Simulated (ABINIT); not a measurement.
**Beyond one shot: RbBr (Pm-3m)**

Wanted: G0W0 and self-consistent gaps of RbBr (Pm-3m), with the cost of the cycles.

Method: LDA and many-body steps on it, plane waves, in ABINIT 10.8.3.

### 1. The structure

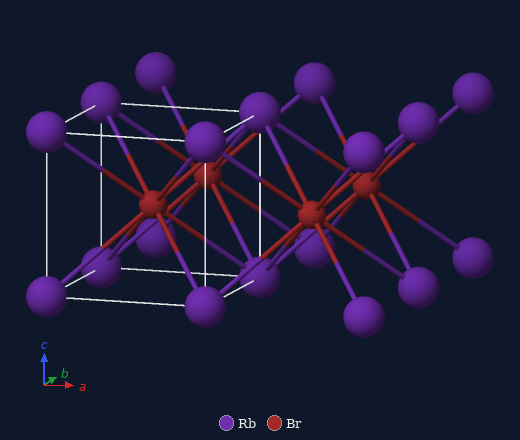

The cell as given, slightly off an axis (rubidium purple, bromine red). 2×2×1 cells are drawn. Some periodic images of atoms are drawn too.

The cell and positions are those that the Materials Project relaxed with its own functionals (PBE, PBE+U or r2SCAN), kept fixed. This is not the form that RbBr usually takes at ambient conditions.

### 2. Empty states on the mesh, 4×4×4 mesh, 62 bands

This step: ABINIT 10.8.3; DFT, LDA, plane waves, norm-conserving pseudopotentials.

The sums over transitions need many empty states on a uniform mesh; this step solves for them.

File run.abi:

```
acell 3*1.0 Angstrom
rprim 
  4.126077300000 0.000000000000 0.000000000000
  0.000000000000 4.126077300000 0.000000000000
  0.000000000000 0.000000000000 4.126077300000
ntypat 2
znucl 37 35
natom 2
typat 1 2
xred 
  0.000000000000 0.000000000000 0.000000000000
  0.500000000000 0.500000000000 0.500000000000
pp_dirpath "pseudos"
pseudos "Rb.upf, Br.upf"
ecut 18
ngkpt 4 4 4
nshiftk 1
shiftk 0 0 0
kptopt 1
chksymbreak 0
irdden 1
istwfk *1
nband 62
prtvol 0
optdriver 6
gwr_task "HDIAGO"
paral_kgb 0
occopt 1
indata_prefix "in"
outdata_prefix "out"
tmpdata_prefix "tmp"
```

The run is started by

```sh
$ OMP_NUM_THREADS=1 mpirun -n 4 abinit run.abi > log
```

Log:

```text
.Version 10.8.3 of ABINIT. v10.8.2 released Aug 2026.

 Symmetries : space group Pm -3 m (#221); Bravais cP (primitive cubic)
[... echo of the input left out ...]
== DATASET  1 ==================================================================
-   mpi_nproc: 4, omp_nthreads: 1 (-1 if OMP is not activated)

--- !DatasetInfo
iteration_state: {dtset: 1, }
dimensions: {natom: 2, nkpt: 10, mband: 62, nsppol: 1, nspinor: 1, nspden: 1, mpw: 1750, }
cutoff_energies: {ecut:  18.0, pawecutdg:  -1.0, }
[...]
Indirect band gap semiconductor
 Fundamental gap:     3.673 (eV)
   VBM:    -0.062 (eV) at k: [ 5.0000E-01,  5.0000E-01,  0.0000E+00]
   CBM:     3.611 (eV) at k: [ 0.0000E+00,  0.0000E+00,  0.0000E+00]
 Direct gap:         3.832 (eV) at k: [ 0.0000E+00,  0.0000E+00,  0.0000E+00]

== END DATASET(S) ==============================================================
================================================================================

 -outvars: echo values of variables after computation  --------
           etotal      0.0000000000E+00
            nband          62
             nkpt          10
          spgroup         221
 [... the other variables as echoed above ...]

 Calculation completed.
```

Run time: 16 s. Hardware: 4 MPI ranks of Arm Neoverse V1, shared host; peak memory 0.88 GiB.

Numbers from this step:

| Quantity | Value |
| --- | --- |
| gap | 3.673 eV |
| k of the valence top | 0.5, 0.5, 0 |
| k of the conduction bottom | 0, 0, 0 |
| least direct gap | 3.832 eV |
| k points computed | 10 |
| lowest point of the top converged band, above the valence top | 37.20 eV |

On this mesh the gap is 3.673 eV.

The density comes from a self-consistent run that is not shown.

### 3. Screening, 4×4×4 mesh, 54 bands, screening to 106.1 eV

The RPA dielectric matrix is built and inverted for each q.

This step: RPA screening on LDA, plane waves, norm-conserving pseudopotentials.

run.abi: that of step 2 with these lines changed.

```diff
@@ -20,10 +20,11 @@
 chksymbreak 0
-irdden 1
 istwfk *1
-nband 62
-prtvol 0
-optdriver 6
-gwr_task "HDIAGO"
-paral_kgb 0
 occopt 1
+irdwfk 1
+optdriver 3
+nband 54
+ecuteps 3.9
+inclvkb 2
+awtr 1
+symchi 1
 indata_prefix "in"
```

Log:

```text
.Version 10.8.3 of ABINIT. v10.8.2 released Aug 2026.

 Symmetries : space group Pm -3 m (#221); Bravais cP (primitive cubic)
[... echo of the input left out ...]
== DATASET  1 ==================================================================
-   mpi_nproc: 4, omp_nthreads: 1 (-1 if OMP is not activated)

--- !DatasetInfo
iteration_state: {dtset: 1, }
dimensions: {natom: 2, nkpt: 10, mband: 54, nsppol: 1, nspinor: 1, nspden: 1, mpw: 1750, }
cutoff_energies: {ecut:  18.0, pawecutdg:  -1.0, }
electrons: {nelect:   1.60000000E+01, charge:   0.00000000E+00, occopt:   1.00000000E+00, tsmear:   1.00000000E-02, }

 SCREENING: Calculation of the susceptibility and dielectric matrices

 Based on a program developped by R.W. Godby, V. Olevano, G. Onida, and L. Reining.
 Incorporated in ABINIT by V. Olevano, G.-M. Rignanese, and M. Torrent.
.Using double precision arithmetic ; gwpc =  8

[... cell and pseudopotentials left out ...]
--------------------------------------------------------------------------------

 ==== K-mesh for the wavefunctions ====
 Number of points in the irreducible wedge :    10
[... list of points left out ...]
 Together with 48 symmetry operations and time-reversal symmetry
 yields    64 points in the full Brillouin Zone.

 ==== Q-mesh for the screening function ====
 Number of points in the irreducible wedge :    10
[... list of points left out ...]
 Together with 48 symmetry operations and time-reversal symmetry
 yields    64 points in the full Brillouin Zone.

 setmesh: FFT mesh size selected  =    24x   24x   24
          total number of points  =        13824

 vcoul_init : cutoff-mode = AUXILIARY_FUNCTION
 q-points for optical limit:   1
     1)      0.000010    0.000020    0.000030

- screening: taking advantage of time-reversal symmetry
- Maximum band index for partially occupied states nbvw = 8
- Remaining bands to be divided among processors   nbcw = 46
- Number of bands treated by each node ~11

 Number of electrons calculated from density =   16.0000; Expected =   16.0000
 average of density, n =  0.033753
 r_s =    1.9196
 omega_plasma =   17.7219 [eV]

 calculating chi0 at frequencies [eV] :
  1    0.000000E+00    0.000000E+00
  2    0.000000E+00    1.772194E+01

--------------------------------------------------------------------------------
  q-point number  1        q = ( 0.000000, 0.000000, 0.000000) [r.l.u.]
--------------------------------------------------------------------------------
[... chi0 elements left out ...]
 For q-point:  0.000010 0.000020 0.000030
  dielectric constant =   2.8686
  dielectric constant without local fields =   3.4032

  Average fulfillment of the sum rule on Im[epsilon] for q-point    1 :     68.51  [%]
[... wings left out ...]
  q-point number  2        q = ( 0.250000, 0.000000, 0.000000) [r.l.u.]
--------------------------------------------------------------------------------
[... chi0 elements left out ...]
  Average fulfillment of the sum rule on Im[epsilon] for q-point    2 :     86.91  [%]

 [... 8 further q-points ...]
```

It took 11 s on 4 MPI ranks; peak memory 0.47 GiB.

Numbers from this step:

```yaml
eps_infinity_with_local_fields_on_this_mesh_along_the_program_s_q_direction: 2.869
the_same_without_local_fields: 3.403
plasma_frequency: 17.72 eV
plane_waves_in_the_screening_matrix: 179
```

Local fields lower ε∞ by 16 %. On a Γ-centred mesh this coarse the value itself is usually too large, while a short band sum pulls it down.

### 4. G0W0

The self-energy is evaluated for the states that the input lists, and the levels follow from it, in one-shot runs by the linearised quasiparticle equation.

This step: G0W0 on LDA, plane waves, norm-conserving pseudopotentials.

run.abi: that of step 3 with these lines changed.

```diff
@@ -23,8 +23,17 @@
 irdwfk 1
-optdriver 3
+optdriver 4
 nband 54
+gwcalctyp 0
+ecutsigx 18
+symsigma 1
+nkptgw 2
+kptgw 
+  0.5000000000 0.5000000000 0.0000000000
+  0.0000000000 0.0000000000 0.0000000000
+bdgw 
+  6 10
+  6 11
 ecuteps 3.9
-inclvkb 2
-awtr 1
-symchi 1
+irdscr 1
+ppmodel 1
 indata_prefix "in"
```

Log:

```text
.Version 10.8.3 of ABINIT. v10.8.2 released Aug 2026.

 Symmetries : space group Pm -3 m (#221); Bravais cP (primitive cubic)
[... echo of the input left out ...]
== DATASET  1 ==================================================================
-   mpi_nproc: 4, omp_nthreads: 1 (-1 if OMP is not activated)

--- !DatasetInfo
iteration_state: {dtset: 1, }
dimensions: {natom: 2, nkpt: 10, mband: 54, nsppol: 1, nspinor: 1, nspden: 1, mpw: 1750, }
cutoff_energies: {ecut:  18.0, pawecutdg:  -1.0, }
electrons: {nelect:   1.60000000E+01, charge:   0.00000000E+00, occopt:   1.00000000E+00, tsmear:   1.00000000E-02, }

 SIGMA: Calculation of the GW corrections

 Based on a program developped by R.W. Godby, V. Olevano, G. Onida, and L. Reining.
 Incorporated in ABINIT by V. Olevano, G.-M. Rignanese, and M. Torrent.
.Using double precision arithmetic ; gwpc =  8

[... cell and pseudopotentials left out ...]
--------------------------------------------------------------------------------

 ==== K-mesh for the wavefunctions ====
 Number of points in the irreducible wedge :    10
[... list of points left out ...]
 Together with 48 symmetry operations and time-reversal symmetry
 yields    64 points in the full Brillouin Zone.

 ==== Q-mesh for screening function ====
 Number of points in the irreducible wedge :    10
[... list of points left out ...]
 Together with 48 symmetry operations and time-reversal symmetry
 yields    64 points in the full Brillouin Zone.

 vcoul_init : cutoff-mode = AUXILIARY_FUNCTION
 q-points for optical limit:   1
     1)      0.000010    0.000020    0.000030
 setmesh: FFT mesh size selected  =    30x   30x   30
          total number of points  =        27000

 Number of electrons calculated from density =   16.0000; Expected =   16.0000
 average of density, n =  0.033753
 r_s =    1.9196
 omega_plasma =   17.7219 [eV]

 === KS Band Gaps ===
  >>>> For spin  1
   Minimum direct gap =   3.8318 [eV], located at k-point      :   0.0000  0.0000  0.0000
   Fundamental gap    =   3.6730 [eV], Top of valence bands at :   0.5000  0.5000  0.0000
                                       Bottom of conduction at :   0.0000  0.0000  0.0000
 SIGMA fundamental parameters:
 PLASMON POLE MODEL  1
 number of plane-waves for SigmaX                 1743
 number of plane-waves for SigmaC and W            179
 number of plane-waves for wavefunctions          1743
 number of bands                                    54
 number of independent spin polarizations            1
 number of spinorial components                      1
 number of k-points in IBZ                          10
 number of q-points in IBZ                          10
 number of symmetry operations                      48
 number of k-points in BZ                           64
 number of q-points in BZ                           64
 number of frequencies for dSigma/dE                 9
 frequency step for dSigma/dE [eV]                0.25
 number of omega for Sigma on real axis              0
 max omega for Sigma on real axis  [eV]           0.00
 zcut for avoiding poles [eV]                     0.10

 EPSILON^-1 parameters (SCR file):
 dimension of the eps^-1 matrix on file            179
 dimension of the eps^-1 matrix used               179
 number of plane-waves for wavefunctions          1743
 number of bands                                    54
 number of q-points in IBZ                          10
 number of frequencies                               2
 number of real frequencies                          1
 number of imag frequencies                          1

 matrix elements of self-energy operator (all in [eV])

 Perturbative Calculation

--- !SelfEnergy_ee
iteration_state: {dtset: 1, }
kpoint     : [   0.500,    0.500,    0.000, ]
spin       : 1
KS_gap     :    4.993
QP_gap     :    7.556
Delta_QP_KS:    2.562
data: !SigmaeeData |
     Band     E0 <VxcDFT>   SigX SigC(E0)      Z dSigC/dE  Sig(E)    E-E0       E
        6  -1.140 -12.018 -16.113   2.387   0.804  -0.244 -13.391  -1.373  -2.513
        7  -1.140 -12.018 -16.113   2.387   0.804  -0.244 -13.391  -1.373  -2.513
        8  -0.062 -12.756 -16.559   2.275   0.808  -0.238 -13.990  -1.234  -1.296
        9   4.931  -7.756  -3.282  -2.925   0.857  -0.167  -6.427   1.328   6.260
       10   5.895  -8.394  -3.752  -2.906   0.855  -0.170  -6.909   1.484   7.379

--- !SelfEnergy_ee
iteration_state: {dtset: 1, }
kpoint     : [   0.000,    0.000,    0.000, ]
spin       : 1
KS_gap     :    3.832
QP_gap     :    6.294
Delta_QP_KS:    2.462
data: !SigmaeeData |
     Band     E0 <VxcDFT>   SigX SigC(E0)      Z dSigC/dE  Sig(E)    E-E0       E
        6  -0.221 -12.661 -16.491   2.280   0.808  -0.238 -13.913  -1.251  -1.472
        7  -0.221 -12.661 -16.491   2.280   0.808  -0.238 -13.913  -1.251  -1.472
        8  -0.221 -12.661 -16.491   2.280   0.808  -0.238 -13.913  -1.251  -1.472
        9   3.611  -7.954  -3.630  -2.911   0.857  -0.167  -6.744   1.211   4.822
       10   5.256  -7.801  -3.306  -2.872   0.857  -0.167  -6.410   1.390   6.646
       11   5.256  -7.801  -3.306  -2.872   0.857  -0.167  -6.410   1.390   6.646

== END DATASET(S) ==============================================================
================================================================================

 -outvars: echo values of variables after computation  --------
           etotal      0.0000000000E+00
            nband          54
             nkpt          10
          spgroup         221
 [... the other variables as echoed above ...]

 Calculation completed.
```

Elapsed: 6 s, on 4 MPI ranks; peak memory 0.44 GiB; 24 s of CPU time.

Numbers from this step:

```yaml
g0w0_gap_on_the_points_computed: 6.118 eV
starting_gap_on_the_mesh: 3.673 eV
k_of_the_valence_top: 0.5, 0.5, 0
k_of_the_conduction_bottom: 0, 0, 0
z_at_the_valence_top: 0.808
z_at_the_conduction_bottom: 0.857
least_direct_g0w0_gap_on_the_computed_points: 6.294 eV
```

The gap on the mesh goes from 3.67 eV to 6.12 eV, a correction of +2.44 eV.

### 5. evGW0, cycle 1

This step: evGW0 on LDA, plane waves, norm-conserving pseudopotentials.

run.abi: that of step 4 with these lines changed.

```diff
@@ -25,12 +25,28 @@
 nband 54
-gwcalctyp 0
+gwcalctyp 10
 ecutsigx 18
 symsigma 1
-nkptgw 2
+nkptgw 10
 kptgw 
+  0.0000000000 0.0000000000 0.0000000000
+  0.2500000000 0.0000000000 0.0000000000
+  0.5000000000 0.0000000000 0.0000000000
+  0.2500000000 0.2500000000 0.0000000000
+  0.5000000000 0.2500000000 0.0000000000
   0.5000000000 0.5000000000 0.0000000000
-  0.0000000000 0.0000000000 0.0000000000
+  0.2500000000 0.2500000000 0.2500000000
+  0.5000000000 0.2500000000 0.2500000000
+  0.5000000000 0.5000000000 0.2500000000
+  0.5000000000 0.5000000000 0.5000000000
 bdgw 
-  6 10
-  6 11
+  1 14
+  1 14
+  1 14
+  1 14
+  1 14
+  1 14
+  1 14
+  1 14
+  1 14
+  1 14
 ecuteps 3.9
```

Log:

```text
.Version 10.8.3 of ABINIT. v10.8.2 released Aug 2026.

 Symmetries : space group Pm -3 m (#221); Bravais cP (primitive cubic)
[... echo of the input left out ...]
== DATASET  1 ==================================================================
-   mpi_nproc: 4, omp_nthreads: 1 (-1 if OMP is not activated)

--- !DatasetInfo
iteration_state: {dtset: 1, }
dimensions: {natom: 2, nkpt: 10, mband: 54, nsppol: 1, nspinor: 1, nspden: 1, mpw: 1750, }
cutoff_energies: {ecut:  18.0, pawecutdg:  -1.0, }
electrons: {nelect:   1.60000000E+01, charge:   0.00000000E+00, occopt:   1.00000000E+00, tsmear:   1.00000000E-02, }

 SIGMA: Calculation of the GW corrections

 Based on a program developped by R.W. Godby, V. Olevano, G. Onida, and L. Reining.
 Incorporated in ABINIT by V. Olevano, G.-M. Rignanese, and M. Torrent.
.Using double precision arithmetic ; gwpc =  8

[... cell and pseudopotentials left out ...]
--------------------------------------------------------------------------------

 ==== K-mesh for the wavefunctions ====
 Number of points in the irreducible wedge :    10
[... list of points left out ...]
 Together with 48 symmetry operations and time-reversal symmetry
 yields    64 points in the full Brillouin Zone.

 ==== Q-mesh for screening function ====
 Number of points in the irreducible wedge :    10
[... list of points left out ...]
 Together with 48 symmetry operations and time-reversal symmetry
 yields    64 points in the full Brillouin Zone.

 vcoul_init : cutoff-mode = AUXILIARY_FUNCTION
 q-points for optical limit:   1
     1)      0.000010    0.000020    0.000030
 setmesh: FFT mesh size selected  =    30x   30x   30
          total number of points  =        27000

 Number of electrons calculated from density =   16.0000; Expected =   16.0000
[...]
QP_gap     :    9.604
Delta_QP_KS:    2.677
data: !SigmaeeData |
     Band     E_DFT   <VxcDFT>   E(N-1)  <Hhartree>   SigX  SigC[E(N-1)]    Z     dSigC/dE  Sig[E(N)]  DeltaE  E(N)_pert E(N)_diago
[...]
--- !SelfEnergy_ee
iteration_state: {dtset: 1, }
kpoint     : [   0.500,    0.500,    0.500, ]
spin       : 1
KS_gap     :    9.332
QP_gap     :   12.065
Delta_QP_KS:    2.734
data: !SigmaeeData |
     Band     E_DFT   <VxcDFT>   E(N-1)  <Hhartree>   SigX  SigC[E(N-1)]    Z     dSigC/dE  Sig[E(N)]  DeltaE  E(N)_pert E(N)_diago
[...]
13     9.112   -10.667     9.112    19.779    -5.232    -3.116     0.835    -0.198    -8.731     1.936    11.048    11.431
       14     9.112   -10.667     9.112    19.779    -5.232    -3.116     0.835    -0.198    -8.731     1.936    11.048    11.431

 New Fermi energy :        6.311598E-02 Ha ,    1.717473E+00 eV
 New Exchange energy :    -5.873477E+00 Ha ,   -1.598255E+02 eV

 === QP Band Gaps ===
  >>>> For spin  1
   Minimum direct gap =   6.7940 [eV], located at k-point      :   0.0000  0.0000  0.0000
   Fundamental gap    =   6.6134 [eV], Top of valence bands at :   0.5000  0.5000  0.0000
                                       Bottom of conduction at :   0.0000  0.0000  0.0000

 writing QP data on file : out_QPS

 Convergence of QP corrections
 >>>>> For spin  1 <<<<<
.  kptgw no:  1; Maximum DeltaE = (  -2.338  -0.005) for band index:  5
.  kptgw no:  2; Maximum DeltaE = (  -2.330  -0.003) for band index:  5
.  kptgw no:  3; Maximum DeltaE = (  -2.306  -0.006) for band index:  5
[...]
.  kptgw no:  9; Maximum DeltaE = (  -2.343  -0.006) for band index:  4
.  kptgw no: 10; Maximum DeltaE = (  -2.321  -0.000) for band index:  5

== END DATASET(S) ==============================================================
================================================================================

 -outvars: echo values of variables after computation  --------
           etotal      0.0000000000E+00
            nband          54
             nkpt          10
          spgroup         221
 [... the other variables as echoed above ...]

 Calculation completed.
```

It took 73 s on 4 MPI ranks; peak memory 0.67 GiB.

Numbers from this step:

* quasiparticle gap on the mesh: 6.613 eV
* gap of the density functional on the mesh: 3.673 eV
* k of the valence top: 0.5, 0.5, 0
* k of the conduction bottom: 0, 0, 0
* Z at the valence top: 0.808
* Z at the conduction bottom: 0.857
* least direct quasiparticle gap on the computed points: 6.794 eV

Against G0W0 in ABINIT (4×4×4 mesh, 54 bands, screening to 106.1 eV, Godby-Needs plasmon pole), the gap moves by +0.495 eV. This first cycle still uses the starting levels; it takes the full correction, at all points of the mesh, and its linearised value is 6.118 eV.

### 6. evGW0, cycle 2

The corrected levels of the last cycle go back in.

run.abi: that of step 5 with these lines changed.

```diff
@@ -54,2 +54,3 @@
 ppmodel 1
+irdqps 1
 indata_prefix "in"
```

Log:

```text
.Version 10.8.3 of ABINIT. v10.8.2 released Aug 2026.

 Symmetries : space group Pm -3 m (#221); Bravais cP (primitive cubic)
[... echo of the input left out ...]
== DATASET  1 ==================================================================
-   mpi_nproc: 4, omp_nthreads: 1 (-1 if OMP is not activated)

--- !DatasetInfo
iteration_state: {dtset: 1, }
dimensions: {natom: 2, nkpt: 10, mband: 54, nsppol: 1, nspinor: 1, nspden: 1, mpw: 1750, }
cutoff_energies: {ecut:  18.0, pawecutdg:  -1.0, }
[...]
.  kptgw no:  3; Maximum DeltaE = (  -1.650  -0.347) for band index:  1
[...]
.  kptgw no:  9; Maximum DeltaE = (  -1.677  -0.284) for band index:  1
.  kptgw no: 10; Maximum DeltaE = (  -1.742  -0.288) for band index:  1

== END DATASET(S) ==============================================================
================================================================================

 -outvars: echo values of variables after computation  --------
           etotal      0.0000000000E+00
            nband          54
             nkpt          10
          spgroup         221
 [... the other variables as echoed above ...]

 Calculation completed.
```

Elapsed: 73 s, on 4 MPI ranks; peak memory 0.67 GiB; 4.8 min of CPU time.

Numbers from this step:

```yaml
quasiparticle_gap_on_the_mesh: 6.483 eV
gap_of_the_density_functional_on_the_mesh: 3.673 eV
k_of_the_valence_top: 0.5, 0.5, 0
k_of_the_conduction_bottom: 0, 0, 0
least_direct_quasiparticle_gap_on_the_computed_points: 6.661 eV
```

Against the cycle before, the gap moves by −0.130 eV.

(Continued in part 2 of 4.)

[Paths, hosts, dates, memory and timing lines, banners, echoed tables and standing remarks are left out of the program output.]

[Logs are printed without paths, hosts, clocks, repeated set-up lines and the standing remarks that a program may print on its own settings, such as how far it seeks lower states.]

[Runs of the session that timed out or met a known fault of the program may be left out.]

[Hosts, paths, dates, database ids (printed as entryN), source tags and the programs' standing remarks are cut or masked in the printed files.]

[G0W0 gaps are taken among the corrected bands and points alone; a level outside them can change the order at an edge.]

[Where the unnamed code stands beside ABINIT at settings called matched, ABINIT's density can come from a denser mesh and the files from another edition; pairs whose starting gaps differed by over 0.03 eV were left out, so agreement reads better than it is.]
